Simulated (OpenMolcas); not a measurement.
# B3LYP/def2-TZVP (core potential) run of CH3I (methyl iodide)

What is the vertical ionisation energy of CH3I (methyl iodide) at B3LYP/def2-TZVP (core potential)? 

Program for the calculation: OpenMolcas 26.06.

**The experiment to reproduce.**

NIST CCCBDB quotes, for the gas: dipole moment 1.62 D.

How close the calculation comes is told below.

## (1) The system as given

The species is CH3I (5 atoms), meant as a singlet with charge 0. As SMILES, `CI`. The coordinates come from a PBE0-D4/def2-TZVP relaxation.

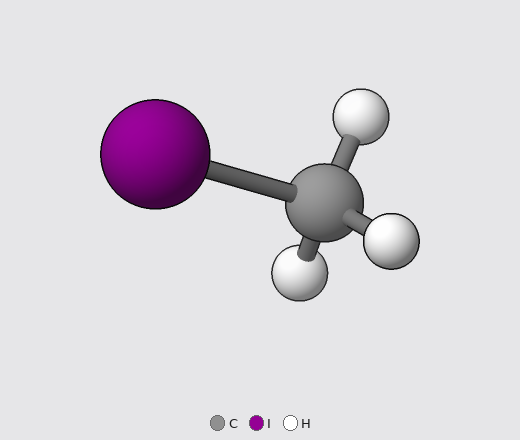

The structure, seen from a chosen angle (carbon grey, iodine purple, hydrogen white).

## (2) Energy and forces at B3LYP/def2-TZVP (core potential)

Input file mol.xyz:

```xyz
5

C     -0.044100    -0.162730     0.153180
I      0.368060     1.358130    -1.278460
H      0.760650    -0.889590     0.103440
H     -0.088230     0.307420     1.130650
H     -0.996380    -0.613220    -0.108810
```

Input file job.inp:

```
* CH3I Kohn-Sham DFT

&gateway
  baslib
  $CurrDir
  coord
  mol.xyz
  basis
  def2-TZVP
  group
  NoSym

&seward
  gridinput
  Grid=SG1Grid
  End of Grid

&scf
  ksdft
  B3LYP
  prorbitals
  1 1

&alaska
```

The basis set def2-TZVP is read from a file made from the Basis Set Exchange's data (not shown).

Started as:

```sh
$ export MOLCAS_MEM=1860
$ pymolcas job.inp > job.log
```

The log of the run:

```text
--- Start Module: gateway ---
[...]
--- Stop Module: gateway /rc=_RC_ALL_IS_WELL_ ---
[...]
      Basis functions           99
[...]
--- Start Module: scf ---
[...]
       Convergence after  12 Iterations
[...]
::    Total KS-DFT energy                            -337.7332722486
[...]
      Total spin, S                                     0.0000000000
[...]
      Total electronic charge=   34.000000
      Total            charge=   -0.000000
[...]
      Dipole Moment (debye):
      Origin of the operator (angstrom)=    0.3231    1.1921   -1.1222
                   X= -3.3306E-01               Y= -1.2038E+00               Z=  1.1472E+00           Total=  1.6959E+00
      Quadrupole Moment (debye*angstrom):
[...]
--- Stop Module: scf /rc=_RC_ALL_IS_WELL_ ---
[...]
--- Start Module: alaska ---
[...]
 *              Molecular gradients               *
 **************************************************
  Irreducible representation: a
 ------------------------------------------------------------------------------------------
                              X                       Y                       Z
 ------------------------------------------------------------------------------------------
  C1                1.37276663383945E-03    5.06223776606163E-03   -4.60870294708116E-03
  I2               -1.56392364251356E-03   -5.10632440838954E-03    5.29880829054896E-03
  H3                1.22474236489323E-03   -1.99347786973725E-04   -5.76153756796038E-04
  H4                4.75642511250096E-05    6.12661275283255E-05    7.38233528481125E-04
  H5               -1.08114960733730E-03    1.82168301706476E-04   -8.52185115128190E-04
 ------------------------------------------------------------------------------------------
--- Stop Module: alaska /rc=_RC_ALL_IS_WELL_ ---
[...]
```

Run time: 13 s. Hardware: 1 thread of Arm Neoverse V2, shared host; peak memory 0.55 GiB.

## (3) The doublet cation, same level

mol.xyz is that of step 2.

Input file job.input:

```
* CH3I Kohn-Sham DFT
>>> EXPORT MOLCAS_PRINT=2

&GATEWAY
 BasLib=$CurrDir
 Coord=mol.xyz
 Basis=def2-TZVP
 Group=NoSym

&SEWARD
 GridInput
 Grid=SG1Grid
 End of Grid

&SCF
 UHF
 Charge=1
 Spin=2
 KSDFT=B3LYP
 PrOrbitals=1 1

&ALASKA
```

The basis set def2-TZVP is read from a file made from the Basis Set Exchange's data (not shown).

Started as:

```sh
$ export MOLCAS_MEM=1860
$ pymolcas job.input > job.log
```

The log of the run:

```text
--- Start Module: gateway ---
[...]
--- Stop Module: gateway /rc=_RC_ALL_IS_WELL_ ---
[...]
      Basis functions           99
[...]
--- Start Module: scf ---
[...]
       Convergence after  20 Iterations
[...]
::    Total KS-DFT energy                            -337.3753400062
[...]
      Total spin, S                                     0.5013591848
[...]
      Total electronic charge=   33.000000
      Total            charge=    1.000000
[...]
      Dipole Moment (debye):
      Origin of the operator (angstrom)=    0.3231    1.1921   -1.1222
                   X= -4.9456E-01               Y= -1.9213E+00               Z=  1.8277E+00           Total=  2.6975E+00
      Center of Charge (angstrom)
[...]
--- Stop Module: scf /rc=_RC_ALL_IS_WELL_ ---
[...]
--- Start Module: alaska ---
[...]
 *              Molecular gradients               *
 **************************************************
  Irreducible representation: a
 ------------------------------------------------------------------------------------------
                              X                       Y                       Z
 ------------------------------------------------------------------------------------------
  C1                1.20458216770558E-02    6.78971027214992E-03   -2.89251118138623E-03
  I2               -1.80047434736741E-03   -5.49023100774093E-04    6.04463151590906E-04
  H3               -5.89042658601935E-03   -5.00046446465507E-04    1.33500298685268E-03
  H4               -3.97457173438220E-03   -4.81811605070903E-03   -1.49134754703972E-03
  H5               -3.80349009263092E-04   -9.22524674216607E-04    2.44439258996720E-03
 ------------------------------------------------------------------------------------------
--- Stop Module: alaska /rc=_RC_ALL_IS_WELL_ ---
[...]
```

Wall time 18 s (1 thread of Arm Neoverse V2, shared host); peak memory 0.55 GiB.

## (4) What came out

Level: B3LYP/def2-TZVP (core potential).

| quantity | value |
| --- | --- |
| singlet CH3I: total energy | -337.73327 Eh |
| singlet CH3I: dipole moment | 1.70 D |
| singlet CH3I: HOMO energy | -7.05 eV |
| singlet CH3I: LUMO energy | -1.03 eV |
| singlet CH3I: HOMO–LUMO gap | 6.03 eV |
| singlet CH3I: largest force on an atom | 0.387 eV/Å |
| doublet cation: total energy | -337.37534 Eh |
| doublet cation: HOMO energy (highest over α and β) | -14.18 eV |
| doublet cation: LUMO energy (lowest over α and β) | -12.44 eV |
| doublet cation: ⟨S²⟩ | 0.753 |
| doublet cation: largest force on an atom | 0.726 eV/Å |
| vertical ionisation energy (to the doublet cation) | 9.740 eV |

What this shows: Removing an electron at fixed nuclei costs 9.74 eV (225 kcal/mol). The largest force (singlet CH3I) is 0.39 eV/Å: the shape isn't a stationary point for this species at this level. The negative HOMO energy of the first species, 7.05 eV, lies 2.69 eV below that difference. Mulliken charges (singlet CH3I) run from -0.39 on C1 to +0.15 on H3. At B3LYP/def2-TZVP: Experiment gives 1.62 D for the dipole moment (NIST CCCBDB), so the computed value is 0.08 D (5 %) too high.
